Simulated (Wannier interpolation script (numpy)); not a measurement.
# The intrinsic anomalous Hall effect of FePt

Tetraferroplatinum (FePt), tetragonal, space group P4/mmm (No. 123); a = 2.724 Å and c = 3.720 Å. The ferromagnetic state has a spin moment of 3.33 μB a primitive cell. Bands with spin–orbit coupling from PBE in Quantum ESPRESSO were turned into Wannier functions on 5 × 5 × 4 k-points and interpolated to 90 × 90 × 72 for the sum, with Fermi occupations at 300 K. Moments lie along a direction at right angles to c. Positive values count along the magnetisation (the majority spins point the other way).

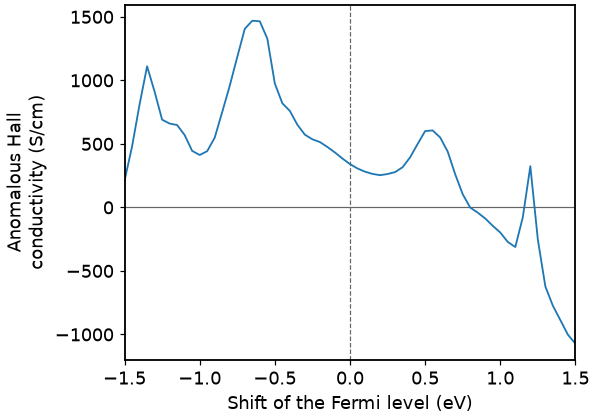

The anomalous Hall conductivity of the neutral crystal, at zero shift, is 340 S/cm. A shift by up to 0.1 eV either way takes it anywhere between 280 and 432 S/cm. The sign changes at about +0.80, +1.15 and +1.25 eV. The curve lies farthest from zero at −0.65 eV, with 1470 S/cm. The unnamed code, with its own potentials, gives 346 S/cm for the same cell. Small kinks in the curve can come from the finite mesh. Shifting the Fermi level leaves the bands as they are, which real doping does only roughly. Impurity scattering (skew scattering, side jump) isn't included.

Unless a measurement is named, the values are calculated.

Wall times in the study that this comes from, which may hold more runs than are used here (PBE, spin-orbit, FePt, 2 atoms, cutoff 1047.6 eV), on shared hosts:

| program | run | k-mesh | hardware | wall time |
| --- | --- | --- | --- | --- |
| Quantum ESPRESSO's pw.x | SCF | 8×8×6 | 4 MPI ranks of Arm Neoverse N1 | 3.6 min |
| Quantum ESPRESSO's pw.x | states at fixed density | 5×5×4 | 4 MPI ranks of Arm Neoverse N1 | 4.2 min |
| Wannier interpolation script | sums over meshes up to 90×90×72 | 5×5×4 | 4 threads of Arm Neoverse N1 | 4.7 min |

Each time is that of one step. Some steps read the files of earlier runs, which need not all be listed here.
